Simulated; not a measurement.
# CaTiO3 (I4/mcm): band gap by G0W0 on HSE06, part 2 of 2

How far does one-shot GW move the HSE06 gap of CaTiO3 (I4/mcm)?

HSE06, then G0W0 on it, plane waves, PAW. Known limits of the many-body steps: finite bands, screening cutoff and k mesh; no spin-orbit coupling in G0W0.

So far. Step 2 (The starting point: HSE06): Over mesh and listed points the gap is 3.417 eV, direct, at k = Γ.

In doubt: masses and optical values from hybrid runs of this build are listed as unsure (step 3), which bears on the screening that GW takes from such a start.

### Step 3. G0W0 on the 4×4×4 mesh

G0W0 replaces the xc potential by a self-energy built once from the orbitals of the start. Levels are corrected in the window of bands that the input names, at points of the mesh.

This step: G0W0 on HSE06, plane waves, PAW.

Input file input.yaml:

```yaml
crystal:
  lattice:
    - [-2.7492, 2.7492, 3.8914]
    - [2.7492, -2.7492, 3.8914]
    - [2.7492, 2.7492, -3.8914]
  atoms:
    - { symbol: Ca, position: [0.75, 0.25, 0.5] }
    - { symbol: Ca, position: [0.25, 0.75, 0.5] }
    - { symbol: Ti, position: [0.0, 0.0, 0.0] }
    - { symbol: Ti, position: [0.5, 0.5, 0.0] }
    - { symbol: O, position: [0.25, 0.25, 0.0] }
    - { symbol: O, position: [0.75, 0.75, 0.0] }
    - { symbol: O, position: [0.7284, 0.2284, 0.9568] }
    - { symbol: O, position: [0.2284, 0.2716, 0.5] }
    - { symbol: O, position: [0.2716, 0.7716, 0.0432] }
    - { symbol: O, position: [0.7716, 0.7284, 0.5] }
kpoints:
  mp_grid: { grid: [4, 4, 4] }
hamiltonian:
  xc: hse06
  pseudopotentials: { kind: paw, source: dft }
scf:
  occupations: { method: fixed }
gw:
  n_empty_bands: 699
  ecut_chi: 190.0
  qp_bands: [v3, c3]
  qp_kpoints: band_edges
  screening: { model: contour_deformation }
```

Launch:

```bash
$ dft run input.yaml --threads 4 --pin off --max-ram 138240MiB --backend cuda --events-out ev --progress --plain --runs-dir out --devices 1 --max-vram 26GiB
```

Numbers of over 12 decimals in the logs are rounded to 6 here.

Log:

```text
GPUs: using 1 of 1 available (devices: 1).
[...]
GPU FFT provider: cuFFT
GPU libraries: cuBLAS 13.8.2, cuFFT 12.4.0, cuSOLVER 12.3.4
Crystal: 10 atoms, lattice volume = 117.646 Å³
Basis set: ecut = 930 eV, 7631 PW (Γ)
Bands: 50, of which v1, the nominal top of the filled ones, is band 40 counted from 1 (39 counted from 0)
Symmetry: 16 space group operations
[...]
k-points: 13 of 64
[...]
GPU buffer pool allocated for 262144 grid points (all kernels)
[...]
SCF iter   1: F=—  HF=-12057.846312 eV  |F-HF|=—  |Δ(HF+E_count)|=         —  Δρ=9.23e-2  dr2=1.39e1  ethr=1.00e-1  ⟨swp⟩=6.6  Hψ=2200  notcnv=0
[...]
SCF iter   8: F=-12053.963389 eV  HF=-12053.963453 eV  |F-HF|=6.44e-5  |Δ(HF+E_count)|=   1.54e-5  Δρ=2.25e-4  dr2=7.30e-5  ethr=5.20e-7  ⟨swp⟩=4.7  Hψ=1840  notcnv=0  defer=1
SCF 1 stopped early in 8 iterations: F = -12053.963389 eV  dr2 = 7.30e-5
[...]
GPU FFT provider: cuFFT
GPU libraries: cuBLAS 13.8.2, cuFFT 12.4.0, cuSOLVER 12.3.4
[...]
GPU buffer pool allocated for 262144 grid points (all kernels)
[...]
Frozen-core exchange: fock
SCF iter   1: F=—  HF=-12054.027005 eV  |F-HF|=—  |Δ(HF+E_count)|=         —  Δρ=2.73e-2  dr2=1.27e0  ethr=9.13e-7  ⟨swp⟩=8.5  Hψ=3950  notcnv=0
[...]
SCF iter   7: F=-12053.742373 eV  HF=-12053.742374 eV  |F-HF|=1.12e-6  |Δ(HF+E_count)|=   5.54e-5  Δρ=5.63e-5  dr2=7.47e-6  ethr=2.43e-7  ⟨swp⟩=3.2  Hψ=1719  notcnv=0
SCF 2 stopped early in 7 iterations: F = -12053.742373 eV  dr2 = 7.47e-6
[...]
hybrid outer 1: dexx = +6.924e-2 eV, tail = 4.26e-5 eV
GPU FFT provider: cuFFT
GPU libraries: cuBLAS 13.8.2, cuFFT 12.4.0, cuSOLVER 12.3.4
GPU buffer pool allocated for 262144 grid points (all kernels)
[...]
Frozen-core exchange: fock
SCF iter   1: F=—  HF=-12053.741557 eV  |F-HF|=—  |Δ(HF+E_count)|=         —  Δρ=1.26e-4  dr2=2.04e-5  ethr=2.66e-7  ⟨swp⟩=5.0  Hψ=1683  notcnv=0
[...]
SCF iter   4: F=-12053.741552 eV  HF=-12053.741552 eV  |F-HF|=5.76e-9  |Δ(HF+E_count)|=   1.11e-7  Δρ=2.64e-6  dr2=6.60e-8  ethr=8.55e-12  ⟨swp⟩=4.2  Hψ=3403  notcnv=0
SCF 3 converged in 4 iterations: F = -12053.741552 eV  dr2 = 6.60e-8
[...]
NSCF: frozen V_eff on 13 k-points
Exchange-term sweep: 0 of 13 (spin, k) points
Exchange-term sweep: 1 of 13 (spin, k) points
Exchange-term sweep: 2 of 13 (spin, k) points
Exchange-term sweep: 3 of 13 (spin, k) points
Exchange-term sweep: 4 of 13 (spin, k) points
Exchange-term sweep: 5 of 13 (spin, k) points
Exchange-term sweep: 6 of 13 (spin, k) points
Exchange-term sweep: 7 of 13 (spin, k) points
Exchange-term sweep: 8 of 13 (spin, k) points
Exchange-term sweep: 9 of 13 (spin, k) points
Exchange-term sweep: 10 of 13 (spin, k) points
Exchange-term sweep: 11 of 13 (spin, k) points
Exchange-term sweep: 12 of 13 (spin, k) points
Exchange-term sweep: 13 of 13 (spin, k) points
G₀W₀ screening: q 1/13
[... further progress lines ...]
[...]
Free energy (F): -12053.741553 eV
Frozen-core exchange: fock
[...]
Internal energy: -12053.741553 eV  (E = F + TS)
E sigma→0 (E₀):  -12053.741553 eV
Fermi energy:    7.965301 eV
[...]
--- Band table (eV; the first three rows and the last of 13) ---
  k-point 0: bands = [... 36 lower, 7.5090, 7.8335, 7.9653, 7.9653, 11.3730, 11.3730, 11.3866, 13.5918, ... 1 higher]
  k-point 1: bands = [... 36 lower, 7.2554, 7.2806, 7.2923, 7.9460, 11.4510, 12.4519, 12.4760, 13.5677, ... 1 higher]
  k-point 2: bands = [... 36 lower, 6.1462, 7.1822, 7.2010, 7.9108, 11.5371, 13.3451, 13.3873, 13.4024, ... 1 higher]
  k-point 12: bands = [... 36 lower, 6.0280, 7.2355, 7.2355, 7.8386, 11.5665, 13.3382, 13.3382, 13.5561, ... 1 higher]
  guard bands above this table: 5 of the run's 50 bands. The solve was not asked for them (output.publish_guard_bands: true or output.eigenvalues: true publishes all)
--- G₀W₀: contour deformation, 6 samples at zero and on the imaginary axis and 2 off it, 64 q-points, 699 empty bands' worth ---
  eigenvalues of the whole cell's RPA ε∞ on this k-mesh (on a slab, of 1 + 4πα/V) = 4.3558, 4.3558, 4.3776; static W/v taken at q = 0 is 0.229197
  bands read: the sum over 739 bands ends inside a degenerate multiplet in 3 slots, whose members it reads at an even weight; the widest, k=0: bands 739 to 740 (counted from 1) at 1/2 each
  gw.qp_kpoints: band_edges: 11 of 13 stored k-points solved, in 1 pass; an edge of the gap read off the rows below is read off those points alone
    valence top: of the k-points left out ik 10 came nearest to being solved in a further pass, in band 40 (counted from 1, as in the quasiparticle table): it holds the edge there only if its correction is more favourable than any solved in that band by at least 0.504 eV; those differ by 0.038 eV
    conduction bottom: of the k-points left out ik 10 came nearest to being solved in a further pass, in band 41 (counted from 1, as in the quasiparticle table): it holds the edge there only if its correction is more favourable than any solved in that band by at least 1.012 eV; those differ by 0.035 eV
    ik  band        ε_KS         Σx   Σc(E_QP)       V_xc       Z   E_QP_lin       E_QP  E_QP is
     0    38      7.8335   -25.8005     3.9726   -21.8400  0.7589     7.8456     7.8456  root
     0    39      7.9653   -26.0044     3.9586   -22.0667  0.7594     7.9862     7.9862  root
     0    40      7.9653   -26.0044     3.9586   -22.0667  0.7594     7.9862     7.9862  root
     0    41     11.3730   -12.0775    -6.1503   -18.7499  0.7772    11.8982    11.8950  root
     0    42     11.3730   -12.0775    -6.1503   -18.7499  0.7772    11.8982    11.8950  root
     0    43     11.3866   -12.0408    -6.1919   -18.7551  0.7769    11.9122    11.9090  root
     1    38      7.2806   -26.1361     3.8510   -22.2811  0.7650     7.2765     7.2765  root
     1    39      7.2923   -26.0953     3.8350   -22.2555  0.7651     7.2874     7.2874  root
     1    40      7.9460   -25.9939     3.9793   -22.0347  0.7592     7.9660     7.9660  root
     1    41     11.4510   -12.1838    -6.2689   -18.9724  0.7745    11.9739    11.9707  root
     1    42     12.4519   -13.3672    -6.2544   -20.1519  0.7590    12.9861    12.9823  root
     1    43     12.4760   -13.4139    -6.2648   -20.2096  0.7583    13.0108    13.0069  root
     2    38      7.1822   -26.0655     3.8931   -22.1649  0.7642     7.1747     7.1747  root
     2    39      7.2010   -26.0455     3.8810   -22.1562  0.7643     7.1927     7.1927  root
     2    40      7.9108   -25.9189     3.9782   -21.9590  0.7591     7.9292     7.9292  root
     2    41     11.5371   -12.3555    -6.3882   -19.2610  0.7714    12.0578    12.0544  root
     2    42     13.3451   -14.4358    -6.6973   -21.6961  0.7441    13.9132    13.9081  root
     2    43     13.3873   -14.1843    -6.7092   -21.4126  0.7393    13.9109    13.9064  root
     3    38      7.5641   -25.5759     3.9833   -21.5919  0.7582     7.5635     7.5635  root
     3    39      7.5710   -25.5388     3.9819   -21.5572  0.7579     7.5712     7.5712  root
     3    40      7.7517   -25.8308     3.9984   -21.8406  0.7582     7.7600     7.7600  root
     3    41     11.9182   -12.5294    -6.2654   -19.3147  0.7690    12.4416    12.4381  root
     3    42     12.0050   -12.7476    -6.1955   -19.4691  0.7675    12.5346    12.5310  root
     3    43     12.0201   -12.7844    -6.2061   -19.5173  0.7670    12.5504    12.5468  root
     4    38      6.8091   -24.7446     4.0045   -20.7029  0.7531     6.7719     6.7719  root
     4    39      6.9498   -25.5280     3.8643   -21.6614  0.7590     6.9475     6.9475  root
     4    40      7.6666   -25.7008     3.9999   -21.7049  0.7579     7.6706     7.6706  root
     4    41     12.0753   -12.8975    -6.3668   -19.7842  0.7639    12.5988    12.5953  root
     4    42     13.1761   -13.5802    -6.6729   -20.7638  0.7457    13.6910    13.6868  root
     4    43     13.1944   -13.5818    -6.6474   -20.7471  0.7459    13.7165    13.7123  root
     5    38      7.0591   -25.2174     3.9782   -21.2258  0.7556     7.0458     7.0458  root
     5    39      7.3301   -25.5049     4.0480   -21.4442  0.7556     7.3175     7.3175  root
     5    40      7.3301   -25.5049     4.0480   -21.4442  0.7556     7.3175     7.3175  root
     5    41     12.9335   -13.0138    -6.7363   -20.2388  0.7511    13.4259    13.4222  root
     5    42     12.9335   -13.0138    -6.7363   -20.2388  0.7511    13.4259    13.4222  root
     5    43     13.0110   -13.0424    -6.6572   -20.2083  0.7512    13.5237    13.5197  root
     7    38      6.5519   -25.7204     3.8006   -21.8891  0.7633     6.5213     6.5213  root
     7    39      7.2984   -25.2250     3.9848   -21.2232  0.7562     7.2814     7.2814  root
     7    40      7.2984   -25.2250     3.9848   -21.2232  0.7562     7.2814     7.2814  root
     7    41     12.5640   -13.4712    -6.4692   -20.4635  0.7546    13.0910    13.0871  root
[...]
11    38      6.5807   -25.6978     3.7978   -21.8715  0.7630     6.5521     6.5521  root
    11    39      7.2951   -25.2701     3.9948   -21.2594  0.7560     7.2792     7.2792  root
    11    40      7.3091   -25.2382     3.9832   -21.2387  0.7563     7.2929     7.2929  root
    11    41     12.5300   -13.4624    -6.4499   -20.4361  0.7553    13.0577    13.0538  root
    11    42     12.5670   -13.5055    -6.4629   -20.4913  0.7544    13.0937    13.0898  root
    11    43     13.3748   -13.8771    -6.7380   -21.1311  0.7408    13.8951    13.8907  root
    12    38      7.2355   -26.0337     3.8845   -22.1428  0.7640     7.2291     7.2291  root
    12    39      7.2355   -26.0337     3.8845   -22.1428  0.7640     7.2291     7.2291  root
    12    40      7.8386   -25.8745     3.9940   -21.8939  0.7586     7.8521     7.8521  root
    12    41     11.5665   -12.3892    -6.4023   -19.3086  0.7707    12.0871    12.0837  root
    12    42     13.3382   -14.2027    -6.6821   -21.4029  0.7396    13.8606    13.8562  root
    12    43     13.3382   -14.2027    -6.6821   -21.4029  0.7396    13.8606    13.8562  root
```

The job ended after 3.1 min (1 × NVIDIA H100 80GB HBM3 (shared by 3 runs) with 4 threads of AMD EPYC 7R13 (Zen 3), shared host; peak memory 4.3 GiB; 5.7 min of CPU time).

This step gave:

* bands summed: 739
* RPA ε∞ on this mesh (eigenvalues): 4.356, 4.356, 4.378
* plane waves in the screening matrix: 725
* q-points in the mesh: 64
* G0W0 gap over the corrected points: 3.909 eV
* k of the valence top: 0, 0, 0
* k of the conduction bottom: 0, 0, 0
* starting gap on the mesh: 3.408 eV
* Z at the valence top: 0.7594
* Z at the conduction bottom: 0.7772
* least direct G0W0 gap over the corrected points: 3.909 eV

Over 11 of 13 irreducible mesh points the G0W0 gap is 3.909 eV, direct, at k = Γ. The HSE06 gap of this run on the mesh is 3.408 eV. The two states that bound the G0W0 gap lie that far apart at the start, so the correction of the gap is 3.909 − 3.408 = +0.501 eV. The start of this run differs from the step before in files (soft_1 PAW and hard PAW) and plane-wave cutoff (420 eV and 930 eV). The program's warnings for this run: metallic iterate.

Labels follow the order of the start: v1 is the top filled band, c1 the lowest empty one; levels that stay degenerate share a row, the window can cut a multiplet, doubted levels are not marked in this list, bands outside the window were not corrected, and the list may be a part of the corrected levels. The levels before and after the correction (eV, zero at the valence-band top of each column):

```tsv
	conduction bottom	valence top
HSE06	3.41	0.00
G0W0	3.91	0.00
```

```tsv
	level	occupation	energy (eV)
HSE06	Γ v3	2	-0.132
HSE06	Γ v2-v1	2	0.000
HSE06	Γ c1-c2	0	3.408
HSE06	Γ c3	0	3.421
G0W0	Γ v3	2	-0.141
G0W0	Γ v2-v1	2	0.000
G0W0	Γ c1-c2	0	3.909
G0W0	Γ c3	0	3.923
```

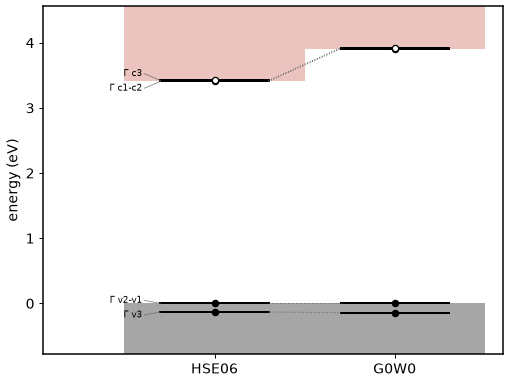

Levels before and after the correction. Shaded: valence and conduction bands. Filled marks are occupied levels, open marks empty ones.

The parts of the quasiparticle energy for the two states that bound the G0W0 gap, in eV on the run's own scale (QP = start + Σx + Σc − Vxc, with Σc at the quasiparticle energy):

```tsv
edge	k	band	start	Σx	Σc	Vxc	Z	QP
valence top	Γ	39	7.965	−26.004	3.959	−22.067	0.759	7.986
conduction bottom	Γ	41	11.373	−12.078	−6.150	−18.750	0.777	11.895
```

For a hybrid start, Vxc holds its share of exact exchange.

### Step 4. The runs together

Each gap is the least one over the points named; times are wall times on shared hosts, not benchmarks. A G0W0 time includes the run's own self-consistent start. Runs with listed points see these and the mesh alone, so an edge that moves elsewhere is missed.

```tsv
level	mesh	files, cutoff	bands summed, screening	points	gap (eV)	valence top	conduction bottom	least direct gap (eV)	time
HSE06	4×4×4	soft_1 PAW, 420 eV	-	mesh and listed points	3.417	Γ	Γ	3.417	22 s
G0W0@HSE06	4×4×4	hard PAW, 930 eV	739, 190 eV	11 of 13 irreducible mesh points	3.909	Γ	Γ	3.909	3.1 min
```

### Step 5. Outcome

```yaml
hse06_gap_over_mesh_and_listed_points: 3.417 eV, direct, at k = Γ
g0w0_hse06_gap_over_11_of_13_irreducible_mesh_points: 3.909 eV, direct, at k = Γ
gw_settings: 4×4×4 mesh, 699 empty bands, screening to 190 eV, hard PAW files
known_limits: finite bands, screening cutoff and k mesh; no spin-orbit coupling in G0W0
```

What this shows: Over 11 of 13 irreducible mesh points the G0W0 gap is 3.909 eV, direct, at k = Γ. The HSE06 gap of this run on the mesh is 3.408 eV. The two states that bound the G0W0 gap lie that far apart at the start, so the correction of the gap is 3.909 − 3.408 = +0.501 eV. The valence state moves by 7.986 − 7.965 = +0.021 eV and the conduction state by 11.895 − 11.373 = +0.522 eV, on the run's own scale; how far single levels stand from their limit in bands is not shown. Both edges that HSE06 shows over mesh and listed points lie at k points where levels were corrected. Levels at other points were not corrected, so a lower G0W0 gap elsewhere in the zone is not ruled out. No second run with other bands and screening cutoff is shown, so the distance to the basis limit is not known. On another start, G0W0@LDA runs of this series (4×4×4 mesh, hard PAW; not shown as steps) give 3.539 eV with 348 bands and 110 eV, 3.592 eV with 739 bands and 190 eV, 3.633 eV with 1225 bands and 270 eV and 3.663 eV with 2018 bands and 380 eV. G0W0 on other starts in this series, not shown as steps and not all at these settings: 3.592 eV on LDA (4×4×4, hard PAW, 739 bands, 190 eV) and 4.177 eV on PBE0 (4×4×4, hard PAW, 739 bands, 190 eV). For the G0W0 step: the program's warnings for this run: metallic iterate. The G0W0 runs are scalar-relativistic. No pair of G0W0 runs that differ in the mesh alone is shown (4×4×4 is a supercell whose nearest images lie 22 Å apart), so the error from the mesh is not known here. G0W0 is shown with one set of atomic data (hard PAW), so the error from the files is not known here.

[Paths, hosts, dates, memory and timing lines, banners, echoed tables and standing remarks are left out of the program output.]

[Logs are printed without paths, hosts, clocks, repeated set-up lines and the standing remarks that a program may print on its own settings, such as how far it seeks lower states.]

[Runs of the session that timed out or met a known fault of the program may be left out.]

[Cells called generated may have been cut or substituted from an entry of the Crystallography Open Database or the Materials Project.]

[Hosts, paths, dates, database ids (printed as entryN), source tags and the programs' standing remarks are cut or masked in the printed files.]

[Where an RPA ε∞ is given, it is that of the G0W0 mesh and is not shown converged in it. Names of k-points follow the symmetry that the program found, which can be lower than the space group named. Band edges on a path are those of the sampled points; other points can move an edge, and change direct to indirect where valleys lie close.]

[Hybrid gaps are those of their k-mesh and are not shown converged in it.]
